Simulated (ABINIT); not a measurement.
# NaHO: electron bands

NaHO, trigonal, space group R3m (No. 160), a = 3.811 Å and c = 7.622 Å. The plot shows bands computed with LDA in ABINIT (a plane-wave cutoff of 1034 eV). Dots are the computed points. Zero is the top of the valence band.

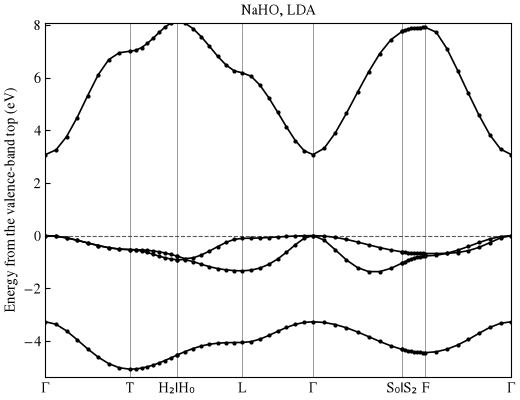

## Exercises

1. Where on the path is the highest filled state?
2. Where is the bottom of the conduction band?
3. Is the gap on this path direct, and how large is it?

## Answers

1. At Γ.
2. At Γ.
3. Direct, 3.07 eV.

LDA as a rule gives too small a gap, so the measured one is probably larger. Whether NaHO takes this structure at room conditions isn't tested here.

Measured cost of this study's runs, whether or not they are used above (ABINIT, LDA, NaHO, 3 atoms, cutoff 38 Ha), all on 4 MPI ranks of Arm Neoverse V2, shared host:

| run | k-mesh | wall time |
| --- | --- | --- |
| SCF | 6×6×6 | 7.8 s |
| bands | – | 6 s |

Each time is that of one step. Some steps read the files of earlier runs, which need not all be listed here.
